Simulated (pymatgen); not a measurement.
# Replacing V by Ta in VBiO₄: what the powder lines tell

VBiO₄, orthorhombic, space group Pbcn (No. 60), a = 5.052 Å, b = 12.003 Å and c = 5.328 Å. Kinematic patterns for neutrons of 2.0775 Å, with 50 % of the V atoms replaced at random by Ta. Each pattern is scaled to its strongest line.

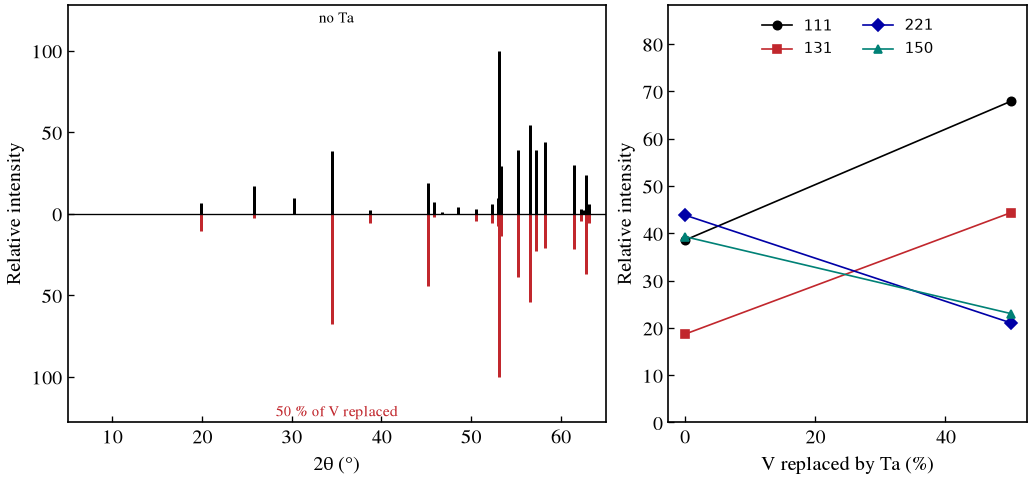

(111) at 34.47° changes most, from 39 % of the strongest line to 68 %. The cell was kept fixed, so the lines stay where they are; in a real solid solution the lattice constants would change too and shift them.

Unless a measurement is named, the values are calculated.

What the underlying runs cost (pymatgen, neutron powder pattern, VBiO4): 2 runs, 3 s each, on 1 thread of Intel Xeon 6975P-C (Granite Rapids), shared host.
